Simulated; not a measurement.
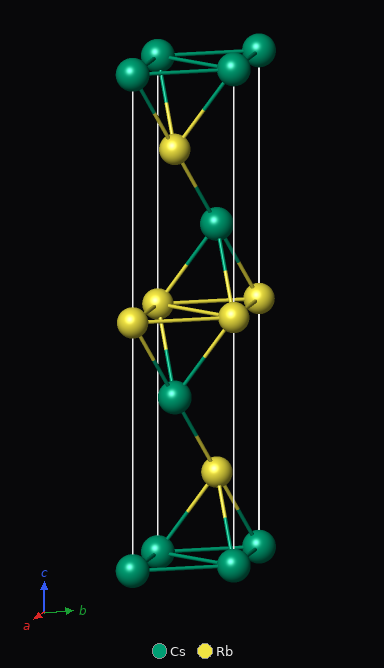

Shown here is a ball-and-stick view of the crystal, taken slightly off an axis. The conventional unit cell is drawn as a box. Cell: a = 5.30 Å, b = 5.30 Å, c = 25.45 Å, α = 90.00°, β = 90.00°, γ = 120.00°.

Origin of the cell: a structure type filled with these elements by a generator (whether the compound takes this form wasn't checked). Earlier steps of the study may have refined or changed the cell and positions. It was the input of a calculation with the program.

Characterise what is shown.

The structure is one of CsRb. The space group is R-3m (No. 166); the lattice is rhombohedral (trigonal R). In the cell are 3 Cs, 3 Rb, which makes 3 formula units. The Cs atoms are each bonded to six Cs and six Rb in a cuboctahedral arrangement (about 5.3 Å to Cs, 5.2 Å to Rb). About every Rb there are six Cs and six Rb in a cuboctahedral arrangement (about 5.2 Å to Cs, 5.3 Å to Rb). The bonds build a three-dimensional framework.

Setup: DFT PBE, scalar-relativistic, plane waves, PAW; E_cut = 420 eV, k-points about 0.12 Å⁻¹ apart, Gaussian smearing of 0.1 eV, no spin polarisation.

Classify it as metallic or gapped, with the value.

A metal: bands cross the Fermi level.

Give the Bader charge of each element.

Cs +0.10 e; Rb -0.10 e.

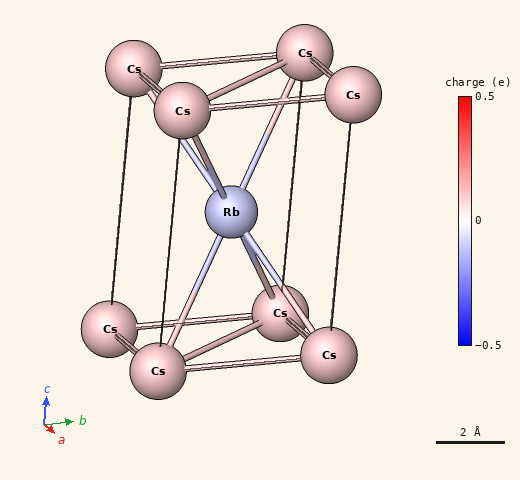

The atoms coloured by those charges. The run's cell of 2 atoms is drawn in a reduced setting, so axes and origin can differ from the first picture.

Is this the optimised geometry for these settings?

Yes. All forces vanish to within 0.01 eV/Å. The pressure is 0.0 GPa, close to zero.

Time and hardware: the PBE single point behind this (2 atoms in its input) took 86 s of wall time on one thread of Intel Xeon at 2.7 GHz, with a peak memory of 1 GiB. Launch command: `dft run input.yaml --threads 1 --pin off --max-ram 2560MiB --backend cpu --events-out ev --progress --plain --runs-dir out`. The host was shared with other jobs. The program was a development build.
